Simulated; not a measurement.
Single-point calculation, with input and output: Rh

System: Rh (6 atoms in the cell).
Method: DFT PBE, scalar-relativistic, plane waves, PAW, no spin polarisation.

The structure derives from an entry of the Crystallography Open Database. It belongs to a series of runs on one base structure; here: the crystal opened by +0.25 A across the cut. Figures and captions count atoms from 1; the log counts them from 0 in places.

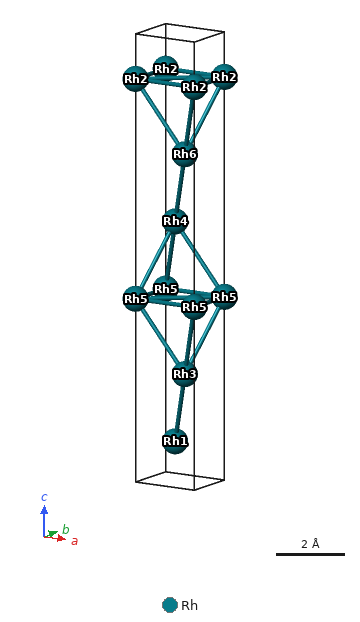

Fig. 1: The structure (ball-and-stick view of the cell of the calculation, set on other vectors, seen slightly off an axis; atoms are numbered from 1 in the order of the input). An atom can appear more than once, as a periodic image. Near neighbours in the periodic cell (some may lie outside the picture): Rh has 12 Rh at 2.69 to 2.90 Å.

## Input file
```yaml
crystal:
  lattice:
    - [1.90155, -1.90155, 0.0]
    - [1.90155, 0.0, -1.90155]
    - [7.7505375673, 7.7505375673, 7.7505375673]
  atoms:
    - { symbol: Rh, position: [0.6666666667, 0.6666666667, 0.0817650678] }
    - { symbol: Rh, position: [0.0, 0.0, 0.8995793091] }
    - { symbol: Rh, position: [0.3333333333, 0.3333333333, 0.2453279161] }
    - { symbol: Rh, position: [0.6666666667, 0.6666666667, 0.5724536126] }
    - { symbol: Rh, position: [0.0, 0.0, 0.4088907643] }
    - { symbol: Rh, position: [0.3333333333, 0.3333333333, 0.7360164609] }
basis:
  ecutwfc: 420
kpoints:
  mp_grid: { grid: [20, 20, 4] }
hamiltonian:
  xc: pbe
scf:
  occupations: { method: gaussian, width: 0.15 }
output:
  forces: true
  stress: true
  eigenvalues: true
  write_density: true
  write_potential: true
  elf: true
  volumetric_format: npy
```

Hardware: 2 threads of Arm Neoverse V1, 24 GiB of memory available, shared host.

Command:
```bash
dft run input.yaml --threads 2 --pin off --max-ram 5120MiB --backend cpu --events-out ev --progress --plain --runs-dir out
```

## Output
```
Engine: dft, aarch64-unknown-linux-gnu
Pseudopotentials: kind: paw
Pseudopotential: Rh, paw, valence charge 17, recommended cutoff 420 eV (normal), Rh.paw
Functional definition: PBE
  parameter kappa = 0.804
  parameter beta = 0.06672455060314922
  exchange = pbe_x(kappa = kappa, mu = beta*pi^2/3)
  correlation = pbe_c(beta = beta)
Crystal: 6 atoms, lattice volume = 84.075 Å³
Basis set: ecut = 420 eV, 1683 PW (Γ), exchange–correlation on 36×36×180 points (8 copies of the dense FFT grid, shifted against one another)
Bands: 62, of which v1, the nominal top of the filled ones, is band 51 counted from 1 (50 counted from 0)
Symmetry: 12 space group operations
Space group: P-3m1 (ITA 164), of the structure as read, at distance tolerance 4.4e-5 Å
k-points: 165 of 1600
Non-local potential: Rh, projectors of the file, l = 0: 3, l = 1: 2, l = 2: 2, l = 3: 1
PAW form: soft (Blöchl's): semilocal exchange-correlation on the pseudo side does not see the compensation charge
PAW one-centre angular grid: Rh, 590 points (default); XC on 64 Gauss nodes
Initial density: superposition of atomic densities (neutral atoms: chi_scale 0, normalization atom), corrected by the library's trained network
Initial wavefunctions: pseudopotential atomic-orbital guess
Functional: x = pbe(κ = 0.804, μ = 0.2195149727645171), c = pbe(β = 0.06672455060314922)
SCF iter   1: F=—  HF=-38417.228627 eV  |F-HF|=—  |Δ(HF+E_count)|=         —  Δρ=6.13e-3  dr2=2.61e-1  ethr=1.77e-3  ⟨swp⟩=5.6  Hψ=33185  notcnv=0  defer=46
preconditioner: auto → Kerker (q_TF=auto, 2.818 Å⁻¹)  [metal: Δε(μ)=0.002 eV  Ē_g=6.699 eV  σ=0.150 eV  W_gap=0.01  n_scr=30 (ndim 8)  ℏωp=29.8 eV  f_vac=0.000  D(μ)=7.73/eV (n_scr^D=94)]
SCF iter   2: F=—  HF=-38417.229732 eV  |F-HF|=—  |Δ(HF+E_count)|=   1.10e-3  Δρ=2.98e-3  dr2=8.05e-2  ethr=2.56e-4  ⟨swp⟩=1.0  Hψ=11880  notcnv=0  defer=46
SCF iter   3: F=—  HF=-38417.229446 eV  |F-HF|=—  |Δ(HF+E_count)|=   2.85e-4  Δρ=4.55e-4  dr2=4.36e-3  ethr=7.89e-5  ⟨swp⟩=1.0  Hψ=9910  notcnv=0  defer=46
SCF iter   4: F=—  HF=-38417.229350 eV  |F-HF|=—  |Δ(HF+E_count)|=   9.61e-5  Δρ=1.55e-4  dr2=2.84e-4  ethr=4.27e-6  ⟨swp⟩=1.0  Hψ=9910  notcnv=0  defer=46
SCF iter   5: F=—  HF=-38417.229345 eV  |F-HF|=—  |Δ(HF+E_count)|=   5.55e-6  Δρ=5.36e-5  dr2=1.33e-5  ethr=2.79e-7  ⟨swp⟩=1.0  Hψ=9910  notcnv=0  defer=46
SCF iter   6: F=—  HF=-38417.229304 eV  |F-HF|=—  |Δ(HF+E_count)|=   4.10e-5  Δρ=1.17e-5  dr2=1.29e-7  ethr=1.30e-8  ⟨swp⟩=1.2  Hψ=9941  notcnv=0  defer=46
SCF iter   7: F=-38417.229304 eV  HF=-38417.229304 eV  |F-HF|=4.02e-8  |Δ(HF+E_count)|=   3.53e-8  Δρ=5.01e-6  dr2=5.06e-8  ethr=9.80e-11  ⟨swp⟩=10.8  Hψ=61118  notcnv=0
SCF 1 converged in 7 iterations: F = -38417.229304 eV  dr2 = 5.06e-8
  greatest PAW one-centre occupation: 1.000 electrons in one spin orbital (limit 2), on the Rh atom at site 4 (counted from 0), in its partial waves of l = 0
```

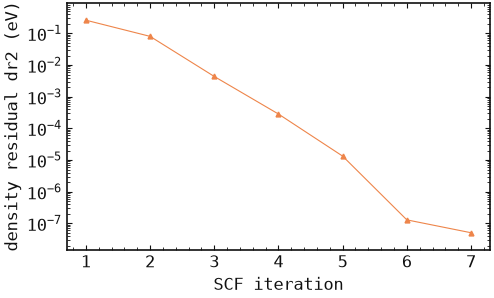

Fig. 2: Convergence of the self-consistent field: density residual dr2 against the SCF iteration. The residual falls at every step.

```
SCF converged after 7 iterations
Free energy (F): -38417.229304 eV
Harris-Foulkes:  -38417.229304 eV  (|F-HF|=4.02e-8)
Internal energy: -38417.142338 eV  (E = F + TS)
E sigma→0 (E₀):  -38417.185821 eV
Entropy (-TS):   -0.086966 eV (-14.494 meV/atom)
Fermi energy:    21.852802 eV
--- Per-component energies (eV) ---
  E_band       = -559.657960
  E_kinetic    = 3438.350886
  E_local      = -9630.816164  (includes V_loc(G=0)·N_el)
  E_nonlocal   = 2127.506816
  E_hartree    = 3401.269425
  E_xc         = -1331.020015
  E_vxc        = -1670.909990  (∫ρ·V_xc dr)
  E_paw        = -21521.322982  (= ΣΔE_a)
  E_vpaw       = -1626.333186  (= ΣTr[D̂ρ^β])
  E_aug_tail   = 0.005125  (compensation charges beyond the density's cutoff)
  E_ewald      = -14901.115430
  E_smearing   = -0.086966  (= −TS)
  E_closure    = 0.000000  (closes the sum)
  Σ components = -38417.229304   (vs F -38417.229304, Δ=0.00e0)
--- Forces (eV/Å), atoms counted from 1 ---
  atom   1  Rh    -0.56789675    -0.56789675    -0.56789675
  atom   2  Rh     0.56789675     0.56789675     0.56789675
  atom   3  Rh    -0.11395609    -0.11395609    -0.11395609
  atom   4  Rh     0.01823510     0.01823510     0.01823510
  atom   5  Rh    -0.01823510    -0.01823510    -0.01823510
  atom   6  Rh     0.11395609     0.11395609     0.11395609
  max |Σ_I F_I| component: 2.78e-17 eV/Å
--- Stress (GPa, compression-positive) ---
        1.989780      -1.762101      -1.762101
       -1.762101       1.989780      -1.762101
       -1.762101      -1.762101       1.989780
  P = ⅓ Tr σ = 1.9898 GPa (19.898 kbar)
--- Band table (eV; the first three rows and the last of 165) ---
  k-point 0: bands = ["-57.0283", "-57.0123", "-56.9725", "-56.9315", "-56.8105", "-56.7902", "-25.1949", "-25.0562", "-24.8943", "-24.6336", "-24.5965", "-24.5965", "-24.5898", "-24.5811", "-24.5811", "-24.5466", "-24.5466", "-24.5110", "-24.5110", "-24.4415", "-24.4046", "-24.4046", "-24.3868", "-24.3868", "14.0000", "14.9005", "15.0972", "15.7793", "15.9229", "16.1084", "18.3857", "18.5239", "18.7364", "18.7455", "18.7455", "18.8421", "18.8421", "18.9550", "18.9550", "19.0526", "19.0526", "19.1823", "19.1823", "19.2659", "19.2659", "19.7815", "19.9063", "20.7880", "20.7880", "20.8184", "20.8184", "20.9602", "20.9602", "21.6039", "21.6039", "21.7512", "21.7512", "22.3850", "22.3850", "22.4548", "29.8318", "33.3606"]
  k-point 1: bands = ["-57.0282", "-57.0125", "-56.9724", "-56.9316", "-56.8105", "-56.7902", "-25.1916", "-25.0683", "-24.8730", "-24.6777", "-24.5965", "-24.5965", "-24.5812", "-24.5812", "-24.5502", "-24.5464", "-24.5464", "-24.5110", "-24.5110", "-24.4494", "-24.4046", "-24.4046", "-24.3868", "-24.3868", "14.0585", "14.6097", "15.4119", "15.7832", "15.8930", "16.0772", "18.4250", "18.5675", "18.7104", "18.7534", "18.7534", "18.8530", "18.8530", "18.9285", "18.9285", "19.0440", "19.0440", "19.1518", "19.1978", "19.1978", "19.2652", "19.2652", "20.6772", "20.7975", "20.7975", "20.8340", "20.8340", "20.9857", "20.9857", "21.4046", "21.4046", "21.9521", "21.9521", "22.1912", "22.3343", "22.3343", "30.1299", "32.4210"]
  k-point 2: bands = ["-57.0281", "-57.0126", "-56.9722", "-56.9317", "-56.8105", "-56.7902", "-25.1879", "-25.0794", "-24.8489", "-24.7105", "-24.5964", "-24.5964", "-24.5813", "-24.5813", "-24.5463", "-24.5463", "-24.5223", "-24.5111", "-24.5111", "-24.4611", "-24.4045", "-24.4045", "-24.3868", "-24.3868", "14.1637", "14.3963", "15.6856", "15.7647", "15.8105", "16.0384", "18.5361", "18.6486", "18.6494", "18.7630", "18.7630", "18.7840", "18.8638", "18.8638", "18.9085", "18.9085", "19.0248", "19.0248", "19.2311", "19.2311", "19.2493", "19.2493", "20.8109", "20.8109", "20.8399", "20.8399", "21.0494", "21.0494", "21.2515", "21.2515", "21.4383", "21.6016", "22.1325", "22.1325", "22.2256", "22.2256", "30.6133", "31.6503"]
  k-point 164: bands = ["-56.9131", "-56.9131", "-56.8883", "-56.8850", "-56.7210", "-56.7198", "-25.0763", "-25.0457", "-25.0405", "-25.0310", "-24.9814", "-24.9773", "-24.9309", "-24.9026", "-24.8622", "-24.8502", "-24.7792", "-24.7771", "-24.6988", "-24.6845", "-24.6725", "-24.6614", "-24.5258", "-24.5160", "16.7756", "16.9997", "17.0096", "17.0352", "17.2503", "17.2981", "17.5182", "17.6799", "17.7121", "17.8501", "17.8987", "18.1227", "18.5285", "18.6234", "18.8451", "18.9338", "19.0631", "19.0901", "20.1664", "20.3097", "20.4506", "20.5812", "20.6689", "20.6868", "21.9441", "21.9798", "21.9839", "22.0251", "22.1988", "22.2042", "28.1918", "28.1949", "28.4160", "28.4425", "29.3809", "29.4632", "30.3726", "30.4828"]
```

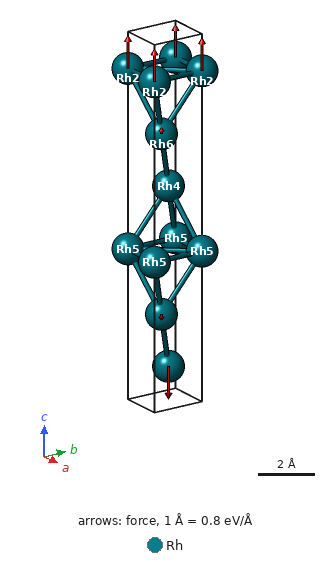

Fig. 3: Forces on the atoms as red arrows (ball-and-stick view of the cell of the calculation, set on other vectors, seen slightly off an axis; atoms are numbered from 1 in the order of the input); the smallest are left out. The largest act on Rh1, Rh2 (0.98 eV/Å). The geometry is not a stationary point of this energy.

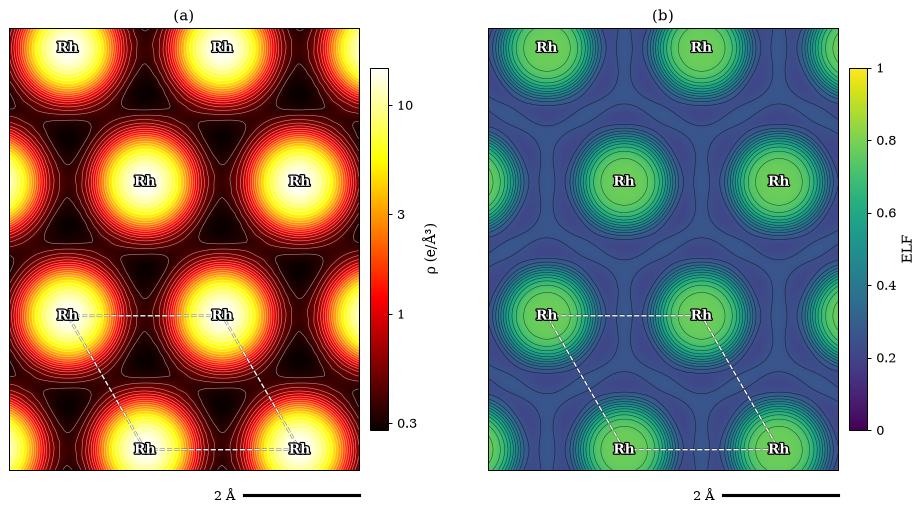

Fig. 4: (a) valence pseudo-density; (b) ELF on the (001) plane of the conventional cell. The section cuts through Rh sites. Rh–Rh (2.69 Å): the density is about 0.37 e/Å³ at the midpoint; the ELF is about 0.25 at the midpoint (no localised pair between them). Away from the nuclei the density in this plane falls to 0.28 e/Å³ at its lowest. The strong features right at Rh lie inside the PAW spheres (semicore, d or f shells) and say nothing about bonding. In a PAW calculation such maps are meaningful between the atoms, not at the nuclei.

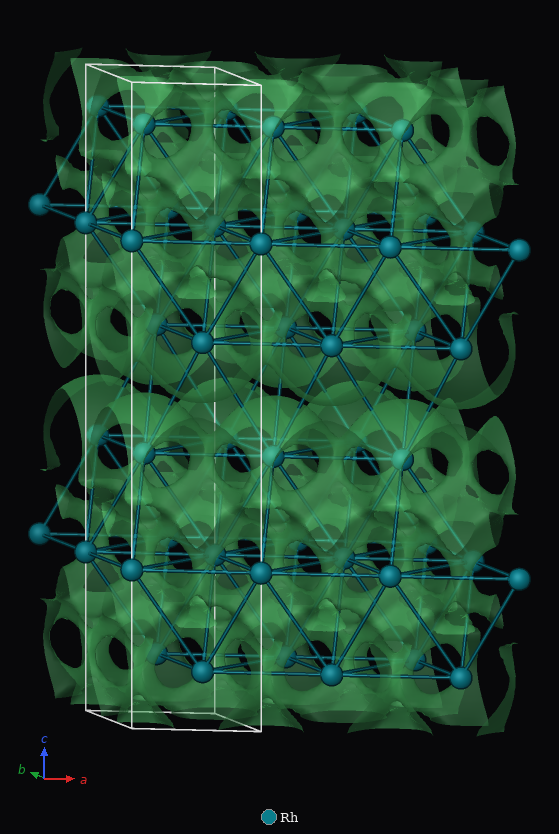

Fig. 5: Isosurface of the valence electron density at 0.3 e/Å³ (green), seen slightly off an axis. Sticks mark near contacts. The outline is the cell set on symmetry axes. At this value the density is joined into sheets; it holds about 95 % of the electrons treated as valence (semicore included). It is pinched off along the Rh–Rh (2.90 Å) contacts. On the grid the lowest density along these lines, outside the cores, is 0.37 e/Å³ (Rh–Rh, 2.69 Å) and 0.26 e/Å³ (Rh–Rh, 2.90 Å).

## Results in brief

- outcome: converged
- space group (tolerance 0.01 Å): P-3m1 (164)
- electrons treated: 102
- free energy: −38417.2293 eV
- Fermi energy: 21.853 eV
- gap on the k-point mesh: none (metallic)
- pressure: 1.99 GPa
- largest force (length of the vector): 0.984 eV/Å
- wall time: 25 s (CPU time 50 s)
- peak memory: 0.76 GiB
